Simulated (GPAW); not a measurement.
## Optical response of GaN

Aim: the dielectric function of GaN, and the optical constants that follow from it.

Program: GPAW 26.7.0. Level of theory: DFT, PBE, plane-wave PAW (GPAW data sets), scalar-relativistic, RPA, optical limit. Results are calculated unless marked as measured.

### Step 1. Starting point

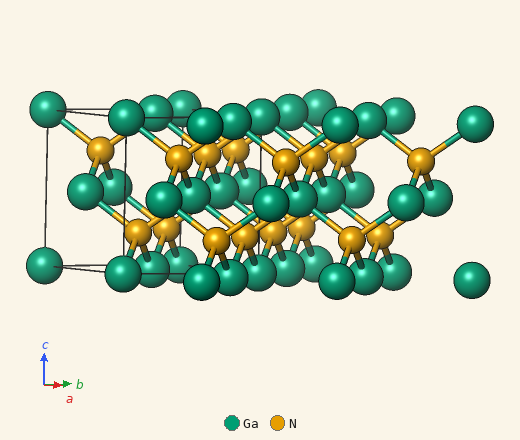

Start, viewed slightly off an axis; gallium teal, nitrogen orange. 2×2×1 cells are drawn. This picture shows the conventional cell, with its axes. Bonds to atoms that aren't drawn are left out. Some periodic images of atoms are drawn too.

### Step 2. Ground state

First the ground state: is it a metal or has it a gap?

This step: DFT, PBE, plane-wave PAW (GPAW data sets), scalar-relativistic, ground state (GPAW 26.7.0).

gs.py reads:

```python
from ase import Atoms
from ase.dft.bandgap import bandgap
from gpaw import GPAW, PW, FermiDirac

atoms = Atoms(['Ga', 'N'],
              cell=[[0.000000000000, 2.253500607500, 2.253500607500],
                    [2.253500607500, 0.000000000000, 2.253500607500],
                    [2.253500607500, 2.253500607500, 0.000000000000]],
              scaled_positions=[[0.000000000000, 0.000000000000, 0.000000000000],
                                [0.250000000000, 0.250000000000, 0.250000000000]],
              pbc=[True, True, True])
atoms.calc = GPAW(mode=PW(500), xc='PBE', kpts={'size': (9, 9, 9), 'gamma': True},
                  occupations=FermiDirac(0.05), maxiter=150, txt='gs.txt')
print('energy (eV)', atoms.get_potential_energy())
print('Fermi level (eV)', atoms.calc.get_fermi_level())
print('valence electrons', atoms.calc.get_number_of_electrons())
print('gap (eV)', bandgap(atoms.calc, output=None)[0])
print('direct gap (eV)', bandgap(atoms.calc, direct=True, output=None)[0])
atoms.calc.write('gs.gpw')
```

Started as:

```bash
> OMP_NUM_THREADS=1 python gs.py
```

Numbers of over 12 decimals in the logs are rounded to 6 here.

Output:

```text
__  _  _
 | _ |_)|_||  |
 |__||  | ||/\| - 26.7.0

Versions:
  Python: 3.12.14
  ASE:    3.29.0
  Numpy:  2.5.5
  Scipy:  1.18.1
  Libxc:  7.0.0

Input parameters:
  mode=PW(ecut=500.0),
  kpts=MonkhorstPack(size=(9, 9, 9), gamma=True),
  maxiter=150,
  occupations=Occupations(name='fermi-dirac', width=0.05, fixmagmom=False),
  xc=XC(name='PBE')

Diagonalizing LCAO Hamiltonian
Converting LCAO to pw mode

           N
       Ga

Atoms  # Å, Bohr magnetons
|   | symbol |        x |        y |        z |    initial magnetic moments |
| 0 |     Ga | 0.000000 | 0.000000 | 0.000000 | ( 0.0000,  0.0000,  0.0000) |
| 1 |      N | 1.126750 | 1.126750 | 1.126750 | ( 0.0000,  0.0000,  0.0000) |

Unit cell  # Å
| periodic |        x |        y |        z |  lengths |    angles |
|      yes | 0.000000 | 2.253501 | 2.253501 | 3.186931 | 60.000000 |
|      yes | 2.253501 | 0.000000 | 2.253501 | 3.186931 | 60.000000 |
|      yes | 2.253501 | 2.253501 | 0.000000 | 3.186931 | 60.000000 |

Number of symmetries: 24
Symmetry operations  # r_c * U_cc + t_c -> r_c
|    | kind |            matrix            |
|  0 |  E   |  1, 0, 0,  0, 1, 0,  0, 0, 1 |
|  1 |  σ   |  1, 0, 0,  0, 0, 1,  0, 1, 0 |
|  2 |  σ   |  1, 0,-1,  0, 1,-1,  0, 0,-1 |
|  3 |  C3  |  1, 0,-1,  0, 0,-1,  0, 1,-1 |
|  4 |  C3  |  1,-1, 0,  0,-1, 1,  0,-1, 0 |
|  5 |  σ   |  1,-1, 0,  0,-1, 0,  0,-1, 1 |
|  6 |  σ   |  0, 1, 0,  1, 0, 0,  0, 0, 1 |
|  7 |  C3  |  0, 1, 0,  0, 0, 1,  1, 0, 0 |
|  8 |  C2  |  0, 1,-1,  1, 0,-1,  0, 0,-1 |
|  9 |  S4  |  0, 1,-1,  0, 0,-1,  1, 0,-1 |
| 10 |  C3  |  0, 0, 1,  1, 0, 0,  0, 1, 0 |
| 11 |  σ   |  0, 0, 1,  0, 1, 0,  1, 0, 0 |
| 12 |  S4  |  0, 0,-1,  1, 0,-1,  0, 1,-1 |
| 13 |  C3  |  0, 0,-1,  0, 1,-1,  1, 0,-1 |
| 14 |  S4  |  0,-1, 1,  1,-1, 0,  0,-1, 0 |
| 15 |  C2  |  0,-1, 1,  0,-1, 0,  1,-1, 0 |
| 16 |  C3  |  0,-1, 0,  1,-1, 0,  0,-1, 1 |
| 17 |  S4  |  0,-1, 0,  0,-1, 1,  1,-1, 0 |
| 18 |  S4  | -1, 1, 0, -1, 0, 1, -1, 0, 0 |
| 19 |  C3  | -1, 1, 0, -1, 0, 0, -1, 0, 1 |
| 20 |  C3  | -1, 0, 1, -1, 1, 0, -1, 0, 0 |
| 21 |  S4  | -1, 0, 1, -1, 0, 0, -1, 1, 0 |
| 22 |  σ   | -1, 0, 0, -1, 1, 0, -1, 0, 1 |
| 23 |  C2  | -1, 0, 0, -1, 0, 1, -1, 1, 0 |

BZ-sampling:
  Number of BZ points: 729
  Number of IBZ points: 35

  Monkhorst-Pack size: [9, 9, 9]
  Monkhorst-Pack shift: [0, 0, 0]

K-points  # in reciprocal-cell coordinates
|     |                                coordinates |     weight |
|   0 | (  0.00000000,   0.00000000,   0.00000000) | 0.00137174 |
|   1 | (  0.11111111,   0.11111111,   0.00000000) | 0.00823045 |
|   2 | (  0.11111111,   0.11111111,   0.11111111) | 0.01097394 |
|   3 | (  0.22222222,   0.11111111,   0.11111111) | 0.01646091 |
|   4 | (  0.22222222,   0.22222222,   0.00000000) | 0.00823045 |
|   5 | (  0.22222222,   0.22222222,   0.11111111) | 0.03292181 |
|   6 | (  0.22222222,   0.22222222,   0.22222222) | 0.01097394 |
|   7 | (  0.33333333,   0.22222222,   0.11111111) | 0.03292181 |
|   8 | (  0.33333333,   0.22222222,   0.22222222) | 0.03292181 |
|   9 | (  0.33333333,   0.33333333,  -0.33333333) | 0.01646091 |
| ... |                                            |            |
|  34 | (  0.44444444,   0.44444444,   0.44444444) | 0.01097394 |

Plane wave coefficients: 592
Cutoff: 500.0 eV

Spin-components: 1 (collinear spins)
Bands:           8
Projectors:      10
Spin-degeneracy: 2
Datatype:        complex128

Parallelization:
  kpt:    1
  domain: 1
  band:   1

Density:
  Valence electrons: 8.0
  Components: 1
  Grid points: [18 18 18]
  Charge: 0.0  # |e|

Potential:
  Grid points: [18 18 18]

species:
  Ga:
    name:    Gallium
    id:
    Z:       31.0
    valence: 3
    core:    28
    charge:  0.0  # [|e|]
    compensation charges:
      type: gauss
      rc: 0.37  # [Å]
      lmax: 2
    cutoffs:
      filter: 2.06  # [Å]
      core: 4.17  # [Å]
    projectors
    | kind |    occ | energy [eV] | rcut [Å] |
    |   4s |  2.000 |      -8.945 |    1.164 |
    |   4p |  1.000 |      -2.580 |    1.164 |
    |    s |        |      18.266 |    1.164 |
    |    p |        |      24.631 |    1.164 |
    |    d |        |       0.000 |    1.164 |

    Using partial waves for Ga as LCAO basis

  N:
    name:    Nitrogen
    id:
    Z:       7.0
    valence: 5
    core:    2
    charge:  0.0  # [|e|]
    compensation charges:
      type: gauss
      rc: 0.18  # [Å]
      lmax: 2
    cutoffs:
      filter: 1.11  # [Å]
      core: 0.96  # [Å]
    projectors
    | kind |    occ | energy [eV] | rcut [Å] |
    |   2s |  2.000 |     -18.583 |    0.603 |
    |   2p |  3.000 |      -7.089 |    0.529 |
    |    s |        |       8.629 |    0.603 |
    |    p |        |      20.123 |    0.529 |
    |    d |        |       0.000 |    0.577 |

    Using partial waves for N as LCAO basis

Reference energy: -54366.393033  # eV

eigensolver:
  PPCG
  Converge bands: occupied
  niter=2

density mixing:
  MSR1-Mixer
  Pratt-step length: 0.05
  Maximum mixing coefficient: 0.75
  Old densities: 10
  SVD Regularization: 0.005
  Good broyden scale: 1.0
  Trust region scale: 1.0
  Backstep threshold: 4.0
  History deletion threshold: 6.0
  Fourier metric: weight=20.0, sigma=0.015

occupation numbers:
  Fermi-Dirac:
    width: 0.0500  # eV

poisson solver:
  ecut: 4000.0  # eV

xc functional:
  name: PBE with 2 nearest neighbor stencil

convergence criteria:
- Maximum [total energy] change in last 3 cyles: 0.0005 eV / valence electron
- Maximum integral of absolute [dens]ity change: 0.0001 electrons / valence electron
- Maximum integral of absolute [eigenst]ate change: 4e-08 eV^2 / valence electron
maximum number of iterations: 150

SCF iterations
|iter     |      energy | eigst |  dens |
|iter:   1||  -13.122840 | -0.35 |       |
|iter:   2||  -12.688250 | -1.86 | -0.58 |
|iter:   3||  -11.494507 | -0.51 | -0.63 |
|iter:   4||  -11.491735 | -2.93 | -1.30 |
|iter:   5||  -11.491688c| -3.47 | -1.58 |
|iter:   6||  -11.491707c| -5.30 | -2.84 |
|iter:   7||  -11.491721c| -6.08 | -3.17 |
|iter:   8||  -11.491721c| -7.87c| -4.30c|

Converged in 8 steps
SCF loop duration: 2.945 s (0.368 s/step)
Energy contributions relative to reference atoms: (reference = -54366.393033)

Energy contributions:
  Kinetic:          30.918047
  Coulomb:         -26.326780
  Zero:              0.000379
  External:          0.000000
  Xc:              -16.083367
  Entropy:          -0.000000
  Spinorbit:         0.000000
  ----------------------------
  Free energy:     -11.491721
  Extrapolated:    -11.491721

dipole moment: (-12.585783, -12.585783, -12.585783)  # |e|*Ang

Fermi level: 7.333
Eigenvalues  # (at kpt = [0.000, 0.000, 0.000])
| band index |      eig [eV] | occ [0-2] |
|          0 |        -9.534 |     2.000 |
|          1 |         6.454 |     2.000 |
|          2 |         6.454 |     2.000 |
|          3 |         6.454 |     2.000 |
|          4 |         8.163 |     0.000 |
|          5 |        16.806 |     0.000 |
|          6 |        16.806 |     0.000 |
|          7 |        16.806 |     0.000 |

Gap: 1.709 eV
Transition (v -> c):
  (s=0, k=0, n=3, [0.00, 0.00, 0.00]) -> (s=0, k=0, n=4, [0.00, 0.00, 0.00])
No difference between direct/indirect transitions

--- standard output ---
energy (eV) -11.491721
Fermi level (eV) 7.332939
valence electrons 8.0
gap (eV) 1.708825
direct gap (eV) 1.708825
```

Wall time 4.1 s (1 thread of Arm Neoverse V2, shared host); peak memory 0.12 GiB.

Read-outs, printed or worked out from the files:

* energy: -11.49 eV
* Fermi energy: 7.333 eV
* gap on the k-mesh: 1.709 eV
* direct gap on the mesh: 1.709 eV
* electrons: 8

There is a gap, 1.71 eV on this mesh (points off the mesh can give less), so no carriers' term is needed.

### Step 3. Bands for the response

At the fixed density, many empty bands are solved on the mesh of the response, since the spectrum sums over them.

This step: DFT, PBE, plane-wave PAW (GPAW data sets), scalar-relativistic, bands at fixed density (GPAW 26.7.0).

nscf.py reads:

```python
from ase.dft.bandgap import bandgap
from gpaw import GPAW, FermiDirac

calc = GPAW('gs.gpw').fixed_density(kpts={'size': (13, 13, 13), 'gamma': True}, nbands=24, convergence={'bands': 18},
                                    occupations=FermiDirac(0.001), txt='nscf.txt')
print('gap (eV)', bandgap(calc, output=None)[0])
print('direct gap (eV)', bandgap(calc, direct=True, output=None)[0])
print('top band over the Fermi level (eV)', min(calc.get_eigenvalues(kpt=k)[17] for k in range(len(calc.get_ibz_k_points()))) - calc.get_fermi_level())
calc.write('full.gpw', mode='all')
```

Started as:

```bash
> OMP_NUM_THREADS=1 python nscf.py
```

Output:

```text
Diagonalizing LCAO Hamiltonian
Converting LCAO to pw mode
convergence criteria:
- Maximum integral of absolute [eigenst]ate change: 4e-08 eV^2 / valence electron
maximum number of iterations: 150

SCF iterations
|iter     |      energy | eigst |  dens |
|iter:   1||             | +3.09 |       |
|iter:   2||             | +1.15 |       |
|iter:   3||             | -1.69 |       |
|iter:   4||             | -3.71 |       |
|iter:   5||             | -6.09 |       |
|iter:   6||             | -7.22 |       |
|iter:   7||             | -8.15c|       |
SCF steps: 7
  __  _  _
 | _ |_)|_||  |
 |__||  | ||/\| - 26.7.0

Versions:
  Python: 3.12.14
  ASE:    3.29.0
  Numpy:  2.5.5
  Scipy:  1.18.1
  Libxc:  7.0.0

Input parameters:
  mode=PW(ecut=500.0),
  convergence={'bands': 18},
  gpts=array([18, 18, 18]),
  kpts=MonkhorstPack(size=(13, 13, 13), gamma=True),
  maxiter=150,
  nbands=24,
  occupations=Occupations(name='fermi-dirac', width=0.001, fixmagmom=False),
  parallel={},
  xc=XC(name='PBE')

--- standard output ---
gap (eV) 1.708825
direct gap (eV) 1.708825
top band over the Fermi level (eV) 28.264770
```

It took 15 s on 1 thread; peak memory 0.16 GiB.

### Step 4. Dielectric function, RPA

Local fields let the induced charge screen the field inside the cell, which as a rule lowers ε, most along directions where the density is uneven.

This step: DFT, PBE, plane-wave PAW (GPAW data sets), scalar-relativistic, RPA, optical limit (GPAW 26.7.0).

df.py reads:

```python
from gpaw.response.df import DielectricFunction

df = DielectricFunction('full.gpw', frequencies={'type': 'nonlinear', 'domega0': 0.03, 'omega2': 8},
                        ecut=60,
                        eta=0.1,
                        nbands=18,
                        txt='df.txt')
for direction in ['x']:
    df.get_dielectric_function(xc='RPA', direction=direction, filename=f'df_{direction}.csv')
```

Started as:

```bash
> OMP_NUM_THREADS=1 python df.py
```

Output:

```text
Using integrator: PointIntegrator
NonLinearFrequencyDescriptor(from 0.000 to 49.084 eV, 463 points)
Nonperiodic BCs:  [False False False]
Using integrator: PointIntegrator
NonLinearFrequencyDescriptor(from 0.000 to 49.084 eV, 463 points)
Nonperiodic BCs:  [False False False]

Calculating chi0 body with:
    Ground state adapter containing:
    Number of spins: 1
    Number of kpoints: 2197
    Number of irreducible kpoints: 84
    Number of completely occupied states: 4
    Number of partially occupied states: 4

    Linear response parametrization:
    q_c: [0.0, 0.0, 0.0]
    Number of frequency points: 463
    Planewave cutoff: 60.0
    Number of bands: 18
    Number of planewaves: 27
    Broadening (eta): 0.1

Integrating chi0 body.

Symmetries of q_c:
    Direct symmetries (Uq -> q): 24
    Indirect symmetries (TUq -> q): 24
In total 48 allowed symmetries.

84 groups of equivalent kpoints. 96.176604% reduction.

Integral kind: spectral function

Calculating chi0 optical extensions with:
    Ground state adapter containing:
    Number of spins: 1
    Number of kpoints: 2197
    Number of irreducible kpoints: 84
    Number of completely occupied states: 4
    Number of partially occupied states: 4

    Linear response parametrization:
    Number of frequency points: 463
    Planewave cutoff: 60.0
    Number of bands: 18
    Number of planewaves: 27
    Broadening (eta): 0.1
Integrating chi0 head and wings.

Symmetries of q_c:
    Direct symmetries (Uq -> q): 24
    Indirect symmetries (TUq -> q): 24
In total 48 allowed symmetries.

84 groups of equivalent kpoints. 96.176604% reduction.

Integral kind: spectral function wings
```

It took 3.2 s on 1 thread; peak memory 0.21 GiB.

Numbers from this step:

| Item | Value |
| --- | --- |
| electronic dielectric constant ε∞, mean over x, y and z (by symmetry where fewer were run) | 5.738 |
| main peak of Im epsilon, first axis | 7.202 eV |

The Im ε, E ∥ x has structure finer than the step of the table below, so its rows give means over 1 eV, whole bins alone (the curve runs from 0 to 21.9 eV). Peaks (eV: height): 3.6: 2.87, 5.5: 4.76, 6.1: 7.74, 7.2: 8.73, 7.8: 7.44, 9.9: 5.92, 11.9: 5.39.

Values under the direct gap are tails of Lorentzian lines. Table of Im ε, E ∥ x by photon energy; means over each step:

| photon energy (eV) | Im ε, E ∥ x |
| --- | --- |
| 1 | 0.0781 |
| 2 | 0.932 |
| 3 | 1.47 |
| 4 | 2.06 |
| 5 | 3.06 |
| 6 | 5.47 |
| 7 | 7.52 |
| 8 | 5.52 |
| 9 | 4.58 |
| 10 | 5.09 |
| 11 | 4.15 |
| 12 | 5.09 |
| 13 | 3.16 |
| 14 | 1.90 |
| 15 | 1.29 |
| 16 | 0.917 |
| 17 | 0.770 |
| 18 | 0.666 |
| 19 | 0.453 |
| 20 | 0.439 |
| 21 | 0.363 |

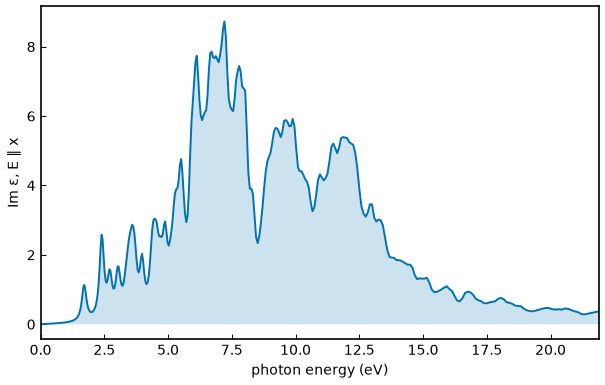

Im ε, E ∥ x against photon energy.

Table of Re ε, E ∥ x by photon energy:

| photon energy (eV) | Re ε, E ∥ x |
| --- | --- |
| 0 | 5.74 |
| 2 | 6.36 |
| 4 | 5.83 |
| 6 | 8.00 |
| 8 | -0.293 |
| 10 | -0.485 |
| 12 | -0.751 |
| 14 | -1.56 |
| 16 | -0.902 |
| 18 | -0.329 |
| 20 | -0.0665 |

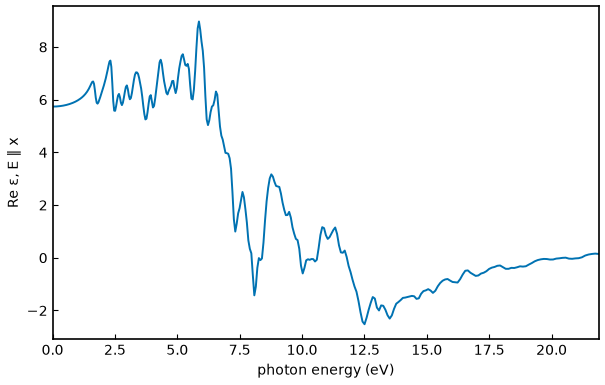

Re ε, E ∥ x, plotted against photon energy.

The reflectivity at normal incidence, E ∥ x has structure finer than the step of the table below, so its rows give means over 2 eV, whole bins alone (the curve runs from 0 to 21.9 eV). Peaks (eV: height): 12.5: 46.6, 13.6: 51.0, 14.7: 49.4, 15.3: 51.3, 16.3: 49.0, 17.1: 42.5, 19.0: 39.7.

Table of reflectivity at normal incidence, E ∥ x by photon energy; means over each step:

| photon energy (eV) | reflectivity at normal incidence, E ∥ x (%) |
| --- | --- |
| 2 | 18.9 |
| 4 | 20.4 |
| 6 | 27.5 |
| 8 | 28.3 |
| 10 | 27.8 |
| 12 | 35.0 |
| 14 | 45.6 |
| 16 | 42.6 |
| 18 | 36.1 |
| 20 | 26.0 |

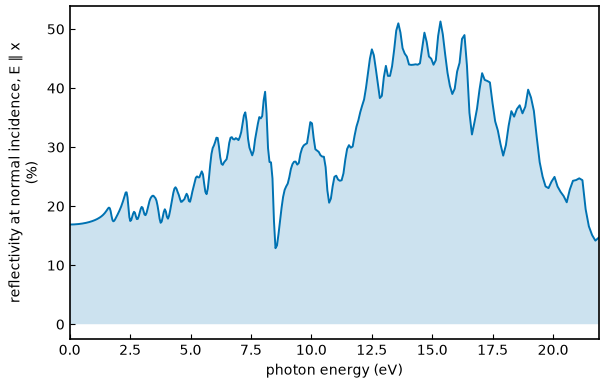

Reflectivity at normal incidence, E ∥ x against photon energy.

Refractive index n and extinction k against photon energy:

| photon energy (eV) | n | k |
| --- | --- | --- |
| 0 | 2.40 | 0 |
| 1 | 2.44 | 0.0115 |
| 2 | 2.52 | 0.0693 |
| 3 | 2.56 | 0.305 |
| 4 | 2.45 | 0.395 |
| 5 | 2.61 | 0.445 |
| 6 | 3.04 | 1.10 |
| 7 | 2.50 | 1.52 |
| 8 | 1.80 | 1.88 |
| 9 | 2.04 | 1.20 |
| 10 | 1.55 | 1.70 |
| 11 | 1.60 | 1.34 |
| 12 | 1.53 | 1.76 |
| 13 | 1.01 | 1.71 |
| 14 | 0.655 | 1.41 |
| 15 | 0.536 | 1.23 |
| 16 | 0.487 | 1.07 |
| 17 | 0.433 | 0.933 |
| 18 | 0.494 | 0.756 |
| 19 | 0.332 | 0.644 |
| 20 | 0.441 | 0.511 |
| 21 | 0.413 | 0.438 |

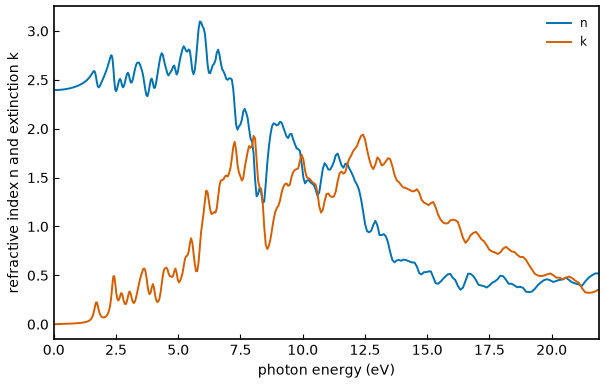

Refractive index n and extinction k, plotted against photon energy.

The loss function −Im 1/ε at q → 0, E ∥ x has structure finer than the step of the table below, so its rows give means over 1 eV, whole bins alone (the curve runs from 0 to 21.9 eV). Peaks (eV: height): 21.2: 3.44.

Values under the direct gap are tails of Lorentzian lines. Table of loss function −Im 1/ε at q → 0, E ∥ x by energy loss; means over each step:

| energy loss (eV) | loss function −Im 1/ε at q → 0, E ∥ x |
| --- | --- |
| 1 | 0.00206 |
| 2 | 0.0211 |
| 3 | 0.0346 |
| 4 | 0.0472 |
| 5 | 0.0534 |
| 6 | 0.0711 |
| 7 | 0.107 |
| 8 | 0.195 |
| 9 | 0.172 |
| 10 | 0.198 |
| 11 | 0.235 |
| 12 | 0.184 |
| 13 | 0.231 |
| 14 | 0.300 |
| 15 | 0.386 |
| 16 | 0.592 |
| 17 | 0.838 |
| 18 | 1.15 |
| 19 | 1.73 |
| 20 | 2.25 |
| 21 | 2.75 |

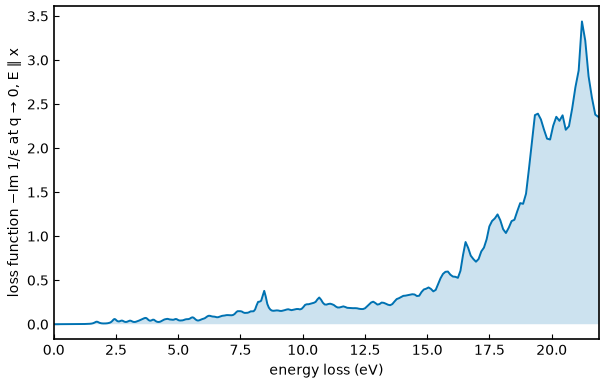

Loss function −Im 1/ε at q → 0, E ∥ x, plotted against energy loss.

From ε follow the optical constants at some laser and lamp lines:

| wavelength (nm) | n | k | R (%) | 1/α |
| --- | --- | --- | --- | --- |
| 1064 | 2.47 | 0.016 | 17.9 | 5.2 µm |
| 800 | 2.57 | 0.077 | 19.4 | 825 nm |
| 633 | 2.50 | 0.071 | 18.4 | 707 nm |
| 450 | 2.44 | 0.299 | 18.1 | 120 nm |
| 405 | 2.50 | 0.331 | 19.1 | 97 nm |
| 308 | 2.42 | 0.373 | 18.2 | 66 nm |
| 193 | 2.66 | 1.142 | 27.6 | 13 nm |

Below the direct gap, k and the depth come from the tails of the Lorentzian lines, not from transitions.

Rows near the edge hang on the gap, which this functional as a rule makes too small, and phonon-assisted absorption is left out.

### Step 5. Outcome

```json
{"electronic dielectric constant ε∞, mean over x, y and z (by symmetry where fewer were run) (RPA)": "5.74", "main peak of Im epsilon, first axis": "7.20 eV"}
```

What this shows: At this level (PBE, RPA) GaN has ε∞ = 5.74 and n = 2.42 at 1550 nm, and Im ε peaks at 7.2 eV. On the mesh the gap is 1.71 eV and the least direct gap 1.71 eV. Local fields change the static value along x from 6.02 to 5.74 (-5 %). Distinct maxima of Im ε, read by a parabola through the highest points, lie at 6.11 eV (7.8), 7.20 eV (8.7), 7.79 eV (7.4) and 9.89 eV (5.9). Excitons and phonon-assisted transitions are missing; PBE gaps are as a rule too small, which pulls the onset down and ε∞ up. The sum runs over mesh points, so small or evenly spaced maxima can still be ripples of the mesh. Besides steps told in other documents, this task had 1 run with a known fault of program or setting; those not told in a step above aren't shown.

[Machine, clock and banner lines and Python warnings are left out of the logs.]

[Logs are printed without paths, hosts, clocks, repeated set-up lines and the standing remarks that a program may print on its own settings, such as how far it seeks lower states.]

[Hosts, paths, dates, database ids (printed as entryN), source tags and the programs' standing remarks are cut or masked in the printed files.]
